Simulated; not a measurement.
# MnO: magnetic order against temperature

Manganosite (MnO) in the cubic space group Fm3̄m, with a = 4.446 Å. Classical Heisenberg spins (512 of them), simulated by Monte Carlo with exchange couplings computed with PBEsol with a Hubbard term (U − J = 4.0 eV on Mn, a chosen value on which the result depends).

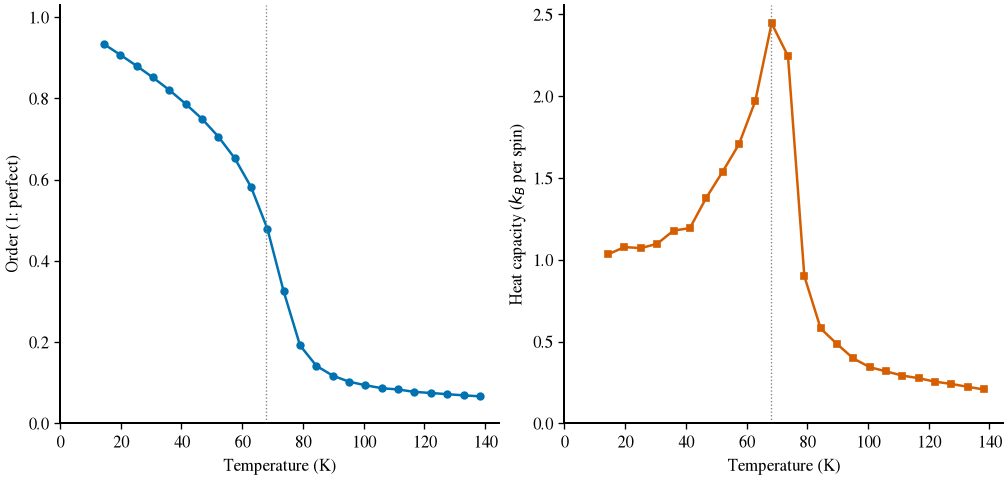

The heat capacity peaks near 68 K, where the antiferromagnetic order breaks down; the grid of temperatures makes this uncertain by some 5 K. Mean-field theory with the same couplings puts the transition at 122 K, about 80 % higher, because it leaves out the fluctuations of neighbouring spins. The measured transition lies at 118 K. Above the peak a little order remains because the simulated piece of crystal is finite, and the scatter of the points is statistical. Towards low temperature the heat capacity tends to one k_B per spin, not to zero: the spins are classical vectors.

Cost of the run (SCF, exchange couplings and bands, from a saved state, PBEsol+U, spin-polarised, MnO, 4 atoms, k-mesh 10×10×5, cutoff 420 eV): 56 s of wall time on 4 threads of Intel Xeon 6975P-C (Granite Rapids), shared host. The earlier runs whose files it reads are not counted.
